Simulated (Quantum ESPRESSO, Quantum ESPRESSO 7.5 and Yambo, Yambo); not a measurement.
## WSeS (2H monolayer (Janus)): G0W0 with Yambo, start to end

Aim: the G0W0 gap of WSeS (2H monolayer (Janus)) on PBE, step by step.

Method: PBE and many-body steps on it, plane waves, in Quantum ESPRESSO 7.5 and Yambo 5.3.0.

**Experimental background.**

- Gap 1.84 eV: optical gap, neutral exciton emission from PL; photoluminescence; 300 K; monolayer (non-encapsulated monolayer on SiO2/Si) (“The Defects Genome of 2D Janus Transition Metal Dichalcogenides”, 2024, arxiv:2403.06165).

### Step 1. Set-up

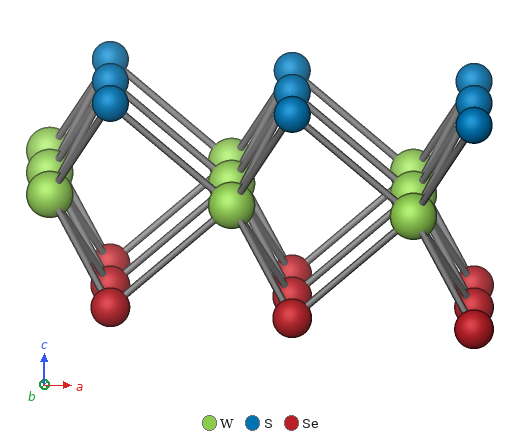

Start, viewed nearly edge on; tungsten green, sulfur blue, selenium red. 3×3×1 cells are drawn.

The cell holds 3 atoms: 1 W, 1 S and 1 Se. Its edges and angles: a = 3.705 Å, b = 3.705 Å, c = 16.000 Å, α = 90.0°, β = 90.0°, γ = 120.0°. It derives from  ([{'formula': 'WS2', 'spacegroup': 194, 'source': 'prototype of the bulk crystal'}, {'formula': 'WSe2', 'spacegroup': 194, 'source': 'prototype of the bulk crystal'}]). Vacuum lies along c.

The start is a generated structure, not a measured one. Spin-orbit coupling is left out unless a step names it.

### Step 2. Relaxation

This step: Quantum ESPRESSO 7.5; DFT, PBE, plane waves, norm-conserving pseudopotentials.

Gaps follow bond lengths, so the structure is brought to rest first.

pw.in

```
&control
  calculation = 'vc-relax'
  prefix = 'x'
  outdir = 'o'
  pseudo_dir = 'pseudo'
  forc_conv_thr = 4e-4
  nstep = 60
/
&system
  ibrav = 0
  nat = 3
  ntyp = 3
  ecutwfc = 98.89999999999999
  nbnd = 23
  force_symmorphic = .true.
  occupations = 'smearing'
  smearing = 'fd'
  degauss = 0.002
/
&electrons
  conv_thr = 1e-9
  electron_maxstep = 80
  mixing_beta = 0.5
/
&ions
/
&cell
  press_conv_thr = 0.3
  cell_dofree = '2Dxy'
/
ATOMIC_SPECIES
  W 183.84 W.upf
  S 32.06 S.upf
  Se 78.971 Se.upf
CELL_PARAMETERS angstrom
  3.7051087950 -0.0000000000 0.0000000000
  -1.8525543975 3.2087183403 0.0000000000
  0.0000000000 0.0000000000 16.0000000000
ATOMIC_POSITIONS crystal
  W 0.3333333333 0.6666666667 0.5000000000
  S 0.6666666667 0.3333333333 0.6130495794
  Se 0.6666666667 0.3333333333 0.3869504206
K_POINTS automatic
  6 6 1 0 0 0
```

On the command line:

```sh
OMP_NUM_THREADS=1 mpirun -n 8 pw.x -nk 8 -in pw.in > pw.out
```

Output:

```text
Program PWSCF v.7.5 starts

     This program is part of the open-source Quantum ESPRESSO suite
     for quantum simulation of materials; please cite
         "P. Giannozzi et al., J. Phys.:Condens. Matter 21 395502 (2009);
         "P. Giannozzi et al., J. Phys.:Condens. Matter 29 465901 (2017);
         "P. Giannozzi et al., J. Chem. Phys. 152 154105 (2020);
     in publications or presentations arising from this work. More details at
     Message from routine setup:
     using ibrav=0 with symmetry is DISCOURAGED, use correct ibrav instead

     Message from routine divide_et_impera:
     suboptimal parallelization: some nodes have no k-points

     G-vector sticks info

     bravais-lattice index     =            0
     lattice parameter (alat)  =       7.0016  a.u.
     unit-cell volume          =    1283.6574 (a.u.)^3
     number of atoms/cell      =            3
     number of atomic types    =            3
     number of electrons       =        36.00
     number of Kohn-Sham states=           23
     kinetic-energy cutoff     =      98.9000  Ry
     charge density cutoff     =     395.6000  Ry
     scf convergence threshold =      1.0E-09
     mixing beta               =       0.5000
     number of iterations used =            8  plain     mixing
     energy convergence thresh.=      1.0E-04
     force convergence thresh. =      4.0E-04
     press convergence thresh. =      3.0E-01
     Exchange-correlation= PBE
                           (   1   4   3   4   0   0   0)
     nstep                     =           60

     celldm(1)=   7.001641  celldm(2)=   0.000000  celldm(3)=   0.000000
     celldm(4)=   0.000000  celldm(5)=   0.000000  celldm(6)=   0.000000

     crystal axes: (cart. coord. in units of alat)
               a(1) = (   1.000000  -0.000000   0.000000 )
               a(2) = (  -0.500000   0.866025   0.000000 )
               a(3) = (   0.000000   0.000000   4.318362 )

     reciprocal axes: (cart. coord. in units 2 pi/alat)
               b(1) = (  1.000000  0.577350 -0.000000 )
               b(2) = (  0.000000  1.154701 -0.000000 )
               b(3) = ( -0.000000 -0.000000  0.231569 )
     Pseudo is Norm-conserving + core correction, Zval = 14.0
     Generated using ONCVPSP code by D. R. Hamann
     Using radial grid of 1396 points,  8 beta functions with:
     Pseudo is Norm-conserving + core correction, Zval =  6.0
     Generated using ONCVPSP code by D. R. Hamann
     Using radial grid of 1146 points,  6 beta functions with:
     Pseudo is Norm-conserving + core correction, Zval = 16.0
     Generated using ONCVPSP code by D. R. Hamann
     Using radial grid of 1214 points,  6 beta functions with:
     W                14.00   183.84000     W ( 1.00)
     S                 6.00    32.06000     S ( 1.00)
[...]
6 Sym. Ops. (no inversion) found

   Cartesian axes

     site n.     atom                  positions (alat units)
         1        W      tau(   1) = (  -0.0000000   0.5068624   2.1751345  )
         2        S      tau(   2) = (   0.4389557   0.2534312   2.5899246  )
         3        Se     tau(   3) = (   0.4389557   0.2534312   1.7124834  )

     number of k points=     7  Fermi-Dirac smearing, width (Ry)=  0.0020
                       cart. coord. in units 2pi/alat
[...]
k(    6) = (   0.1898445   0.5480339   0.0000000), wk =   0.6666667
        k(    7) = (   0.3796891   0.6576407   0.0000000), wk =   0.1111111

     Dense  grid:   131669 G-vectors     FFT dimensions: (  40,  40, 192)

     Initial potential from superposition of free atoms

     starting charge      35.9994, renormalised to      36.0000
     Starting wfcs are   23 randomized atomic wfcs

     per-process dynamical memory:   127.0 Mb

     Self-consistent Calculation

[...]
total energy              =    -416.40132110 Ry
[...]
iteration # 12     ecut=    98.90 Ry     beta= 0.50

     total energy              =    -416.40132110 Ry
     estimated scf accuracy    <          3.9E-11 Ry

     iteration # 13     ecut=    98.90 Ry     beta= 0.50

     End of self-consistent calculation

[...]
k = 0.0000 0.2192 0.0000 ( 16441 PWs)   bands (ev):

[...]
-0.0071   1.0573   3.5881   4.1149   4.1463   4.9615   6.6451

          k = 0.0000 0.4384 0.0000 ( 16417 PWs)   bands (ev):

   -72.6412 -46.1865 -46.1826 -46.1470 -46.1460 -46.1292 -36.9378 -36.8400
   -36.7876 -11.9384 -11.2453  -4.1383  -3.0776  -2.8817  -1.4900  -0.5437
     0.0898   0.2882   3.6950   3.8286   4.8925   5.7215   7.6271

          k =-0.0000-0.6576 0.0000 ( 16490 PWs)   bands (ev):

     [... further k-points ...]

     the Fermi energy is     2.2388 ev

!    total energy              =    -416.40132110 Ry
     estimated scf accuracy    <          1.1E-12 Ry
     smearing contrib. (-TS)   =      -0.00000000 Ry
     internal energy E=F+TS    =    -416.40132110 Ry

     The total energy is F=E-TS. E is the sum of the following terms:
     one-electron contribution =   -1451.37342363 Ry
     hartree contribution      =     724.16256496 Ry
     xc contribution           =     -87.95036651 Ry
     ewald contribution        =     398.75990408 Ry

     convergence has been achieved in  13 iterations

     Forces acting on atoms (cartesian axes, Ry/au):

[...]
atom    2 type  2   force =    -0.00000000   -0.00000000   -0.00013845
     atom    3 type  3   force =    -0.00000000   -0.00000000   -0.00016116

     Total force =     0.000367     Total SCF correction =     0.000005

     Computing stress (Cartesian axis) and pressure

          total   stress  (Ry/bohr**3)                   (kbar)     P=        0.01
[...]
0.00000000   0.00000022   0.00000000            0.00        0.03        0.00
   0.00000000   0.00000000  -0.00000032            0.00        0.00       -0.05

     XML data file, charge density, pseudopotentials, collected wavefunctions

=------------------------------------------------------------------------------=
   JOB DONE.
=------------------------------------------------------------------------------=
```

Elapsed: 6.6 min, on 8 MPI ranks of Arm Neoverse N1, shared host; peak memory 1.5 GiB; 50 min of CPU time.

Relaxation path:

```
step  energy less that of the first step (eV)  largest force (eV/Å)  volume (Å³)
   1                                   0.0000                3.7966       190.22
   2                                  -0.8194                3.2019       183.98
   3                                  -1.6027                2.1758       176.62
   4                                  -2.3271                0.3712       164.38
   5                                  -2.4284                1.3538       157.44
   6                                  -2.4937                0.9694       155.03
   7                                  -2.5515                0.7559       152.41
   8                                  -2.6028                0.3279       148.51
   9                                  -2.6108                0.0319       146.56
  10                                  -2.6108                0.0078       146.61
  11                                  -2.6090                0.0077       146.61
```

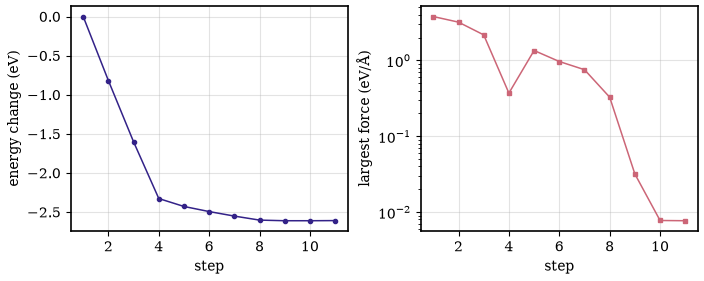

Energy and largest force along the relaxation.

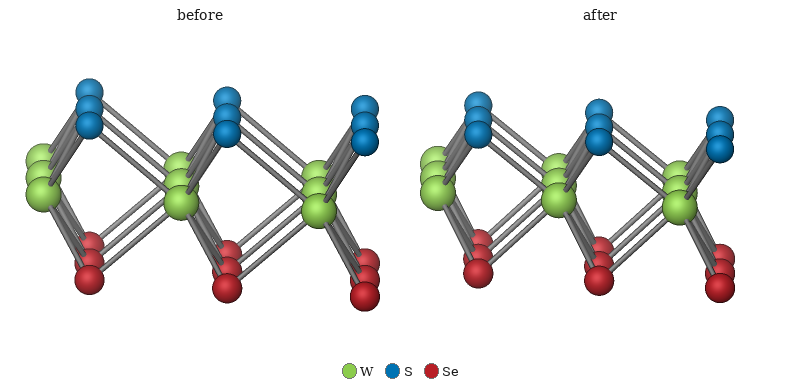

The structure before and after the relaxation, drawn at the same scale.

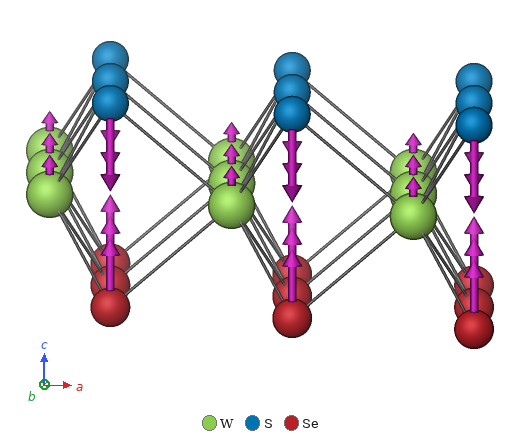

Displacements in the relaxation, exaggerated, measured against the changing cell; the longest in the cell stands for 0.21 Å. 3×3×1 cells are drawn.

```
cell as run  before  after   change
      a (Å)   3.705  3.253  -12.2 %
      b (Å)   3.705  3.253  -12.2 %
```

The atoms that moved most (Å, along periodic axes as changes of fractional coordinates times the final cell, across vacuum about the mean position):

```
atom     dx     dy      dz  length
  S2  0.000  0.000  -0.213   0.213
 Se3  0.000  0.000   0.154   0.154
  W1  0.000  0.000   0.059   0.059
```

Final coordinates:

```
CELL_PARAMETERS angstrom
3.25276 0.00000 0.00000
-1.62638 2.81697 0.00000
0.00000 0.00000 16.00000
ATOMIC_POSITIONS crystal
W 0.33333 0.66667 0.50369
S 0.66667 0.33333 0.59975
Se 0.66667 0.33333 0.39656
```

### Step 3. Ground state

The ground-state density comes first.

pw.in

```
&control
  calculation = 'scf'
  prefix = 'x'
  outdir = 'o'
  pseudo_dir = 'pseudo'
  tprnfor = .true.
  tstress = .true.
/
&system
  ibrav = 0
  nat = 3
  ntyp = 3
  ecutwfc = 104.0
  nbnd = 27
  force_symmorphic = .true.
/
&electrons
  conv_thr = 1e-10
  electron_maxstep = 80
  mixing_beta = 0.5
/
ATOMIC_SPECIES
  W 183.84 W.upf
  S 32.06 S.upf
  Se 78.971 Se.upf
CELL_PARAMETERS angstrom
  3.2527571204 -0.0000000001 0.0000000000
  -1.6263785601 2.8169702987 0.0000000000
  0.0000000000 0.0000000000 16.0000000000
ATOMIC_POSITIONS crystal
  W 0.3333333333 0.6666666667 0.5036943760
  S 0.6666666667 0.3333333333 0.5997470333
  Se 0.6666666667 0.3333333333 0.3965585907
K_POINTS automatic
  12 12 1 0 0 0
```

Output:

```text
[banner, memory and clock lines left out]
Program PWSCF v.7.5 starts

     Message from routine setup:
     using ibrav=0 with symmetry is DISCOURAGED, use correct ibrav instead

     G-vector sticks info

     bravais-lattice index     =            0
     lattice parameter (alat)  =       6.1468  a.u.
     unit-cell volume          =     989.3512 (a.u.)^3
     number of atoms/cell      =            3
     number of atomic types    =            3
     number of electrons       =        44.00
     number of Kohn-Sham states=           27
     kinetic-energy cutoff     =     104.0000  Ry
     charge density cutoff     =     416.0000  Ry
     scf convergence threshold =      1.0E-10
     mixing beta               =       0.5000
     number of iterations used =            8  plain     mixing
     Exchange-correlation= PBE
                           (   1   4   3   4   0   0   0)

     celldm(1)=   6.146820  celldm(2)=   0.000000  celldm(3)=   0.000000
     celldm(4)=   0.000000  celldm(5)=   0.000000  celldm(6)=   0.000000

     crystal axes: (cart. coord. in units of alat)
               a(1) = (   1.000000  -0.000000   0.000000 )
               a(2) = (  -0.500000   0.866025   0.000000 )
               a(3) = (   0.000000   0.000000   4.918904 )

     reciprocal axes: (cart. coord. in units 2 pi/alat)
               b(1) = (  1.000000  0.577350 -0.000000 )
               b(2) = (  0.000000  1.154701 -0.000000 )
               b(3) = ( -0.000000 -0.000000  0.203297 )
     Pseudo is Norm-conserving + core correction, Zval = 14.0
     Generated using ONCVPSP code by D. R. Hamann
     Using radial grid of 1396 points,  8 beta functions with:
     Pseudo is Norm-conserving + core correction, Zval =  6.0
     Generated using ONCVPSP code by D. R. Hamann
     Using radial grid of 1146 points,  6 beta functions with:
     Pseudo is Norm-conserving + core correction, Zval = 24.0
     Generated using ONCVPSP code by D. R. Hamann
     Using radial grid of 1214 points,  6 beta functions with:
     W                14.00   183.84000     W ( 1.00)
     S                 6.00    32.06000     S ( 1.00)
     Se               24.00    78.97100     Se( 1.00)

      6 Sym. Ops. (no inversion) found

   Cartesian axes

     site n.     atom                  positions (alat units)
         1        W      tau(   1) = (  -0.0000000   0.5773503   2.4776243  )
         2        S      tau(   2) = (   0.5000000   0.2886751   2.9500981  )
         3        Se     tau(   3) = (   0.5000000   0.2886751   1.9506336  )

     number of k points=    19
                       cart. coord. in units 2pi/alat
        k(    1) = (   0.0000000   0.0000000   0.0000000), wk =   0.0138889
        k(    2) = (   0.0000000   0.0962250   0.0000000), wk =   0.0833333
        k(    3) = (   0.0000000   0.1924501   0.0000000), wk =   0.0833333
        k(    4) = (   0.0000000   0.2886751   0.0000000), wk =   0.0833333
        k(    5) = (   0.0000000   0.3849002   0.0000000), wk =   0.0833333
        k(    6) = (   0.0000000   0.4811252   0.0000000), wk =   0.0833333
        k(    7) = (  -0.0000000  -0.5773503   0.0000000), wk =   0.0416667
        k(    8) = (   0.0833333   0.1443376   0.0000000), wk =   0.0833333
        k(    9) = (   0.0833333   0.2405626   0.0000000), wk =   0.1666667
        k(   10) = (   0.0833333   0.3367877   0.0000000), wk =   0.1666667
     [... 7 further rows ...]
        k(   18) = (   0.2500000   0.5292377   0.0000000), wk =   0.1666667
        k(   19) = (   0.3333333   0.5773503   0.0000000), wk =   0.0277778

     Dense  grid:   141497 G-vectors     FFT dimensions: (  40,  40, 200)

     Initial potential from superposition of free atoms

     starting charge      43.9994, renormalised to      44.0000
     Starting wfcs are   27 randomized atomic wfcs

     per-process dynamical memory:   109.8 Mb

     Self-consistent Calculation

     iteration #  1     ecut=   104.00 Ry     beta= 0.50

     Threshold (ethr) on eigenvalues was too large:
     Diagonalizing with lowered threshold

     total energy              =    -850.42916785 Ry
     estimated scf accuracy    <       0.09945426 Ry

     iteration #  2     ecut=   104.00 Ry     beta= 0.50

     total energy              =    -850.41542424 Ry
     estimated scf accuracy    <       0.19003751 Ry

     iteration #  3     ecut=   104.00 Ry     beta= 0.50

     total energy              =    -850.44923470 Ry
     estimated scf accuracy    <       0.05610266 Ry

     iteration #  4     ecut=   104.00 Ry     beta= 0.50

     total energy              =    -850.45465187 Ry
     estimated scf accuracy    <       0.00201908 Ry

     iteration #  5     ecut=   104.00 Ry     beta= 0.50

     total energy              =    -850.45501079 Ry
     estimated scf accuracy    <       0.00248703 Ry

     iteration #  6     ecut=   104.00 Ry     beta= 0.50

     total energy              =    -850.45527760 Ry
     estimated scf accuracy    <       0.00006080 Ry

     iteration #  7     ecut=   104.00 Ry     beta= 0.50

     total energy              =    -850.45529243 Ry
     estimated scf accuracy    <       0.00000722 Ry

     iteration #  8     ecut=   104.00 Ry     beta= 0.50

     total energy              =    -850.45529341 Ry
     estimated scf accuracy    <       0.00000043 Ry

     iteration #  9     ecut=   104.00 Ry     beta= 0.50

     total energy              =    -850.45529355 Ry
     estimated scf accuracy    <       0.00000006 Ry

     iteration # 10     ecut=   104.00 Ry     beta= 0.50

     total energy              =    -850.45529355 Ry
     estimated scf accuracy    <          2.8E-09 Ry

     iteration # 11     ecut=   104.00 Ry     beta= 0.50

     End of self-consistent calculation

          k = 0.0000 0.0000 0.0000 ( 17583 PWs)   bands (ev):

  -206.3350-145.8336-145.8336-145.7891 -72.5245 -46.0288 -46.0288 -45.9900
   -45.9900 -45.9763 -36.7493 -36.6164 -36.6164 -13.1995 -11.7206  -4.6531
    -1.1558  -1.1558  -0.6773   0.2607   0.2607   1.4630   4.4249   4.4249
     4.6612   4.6612   5.8026

          k = 0.0000 0.0962 0.0000 ( 17633 PWs)   bands (ev):

  -206.3350-145.8336-145.8336-145.7891 -72.5237 -46.0288 -46.0284 -45.9902
   -45.9901 -45.9761 -36.7459 -36.6343 -36.6206 -13.0929 -11.6727  -4.5210
    -1.4821  -1.0776  -0.8417   0.1132   0.2507   1.4175   4.2368   4.3196
     4.4813   4.6774   6.0370

          k = 0.0000 0.1925 0.0000 ( 17645 PWs)   bands (ev):

  -206.3350-145.8336-145.8336-145.7891 -72.5215 -46.0288 -46.0275 -45.9905
   -45.9902 -45.9757 -36.7368 -36.6827 -36.6319 -12.7877 -11.5368  -4.1589
    -2.1648  -1.3687  -0.9379  -0.1450   0.1124   1.1833   3.7122   4.2414
     4.2729   5.0884   6.4704

          k = 0.0000 0.2887 0.0000 ( 17667 PWs)   bands (ev):

     [... further k-points ...]

     highest occupied, lowest unoccupied level (ev):     1.5290    3.2243

!    total energy              =    -850.45529356 Ry
     estimated scf accuracy    <          5.4E-11 Ry

     The total energy is the sum of the following terms:
     one-electron contribution =   -2606.37280587 Ry
     hartree contribution      =    1271.25331440 Ry
     xc contribution           =     -97.21373531 Ry
     ewald contribution        =     581.87793323 Ry

     convergence has been achieved in  11 iterations

     Forces acting on atoms (cartesian axes, Ry/au):

     atom    1 type  1   force =     0.00000000    0.00000000   -0.00063062
     atom    2 type  2   force =     0.00000000    0.00000000   -0.00032828
     atom    3 type  3   force =    -0.00000000   -0.00000000    0.00095890

     Total force =     0.001194     Total SCF correction =     0.000013

     Computing stress (Cartesian axis) and pressure

          total   stress  (Ry/bohr**3)                   (kbar)     P=       -0.01
   0.00000100  -0.00000000   0.00000000            0.15       -0.00        0.00
  -0.00000000   0.00000100   0.00000000           -0.00        0.15        0.00
   0.00000000   0.00000000  -0.00000211            0.00        0.00       -0.31

     XML data file, charge density, pseudopotentials, collected wavefunctions
```

The job ended after 77 s (8 MPI ranks; peak memory 1.4 GiB).

This step gave:

```yaml
total_energy: -11571.0337 eV
gap: 1.695 eV
k_of_the_valence_top: 0.3333, 0.3333, 0
k_of_the_conduction_bottom: 0.3333, 0.3333, 0
least_direct_gap: 1.695 eV
pressure: -0.001 GPa
```

The gap is direct, at (0.333, 0.333, 0.000).

With these pseudopotential files and this cutoff the stress is not reliable, so the pressure is no result.

(Part 1 of 3 ends here.)

[Paths, hosts, dates, memory and timing lines, banners, echoed tables and standing remarks are left out of the program output.]

[Logs are printed without paths, hosts, clocks, repeated set-up lines and the standing remarks that a program may print on its own settings, such as how far it seeks lower states.]

[Runs of the session that timed out or met a known fault of the program may be left out.]

[Hosts, paths, dates, database ids (printed as entryN), source tags and the programs' standing remarks are cut or masked in the printed files.]
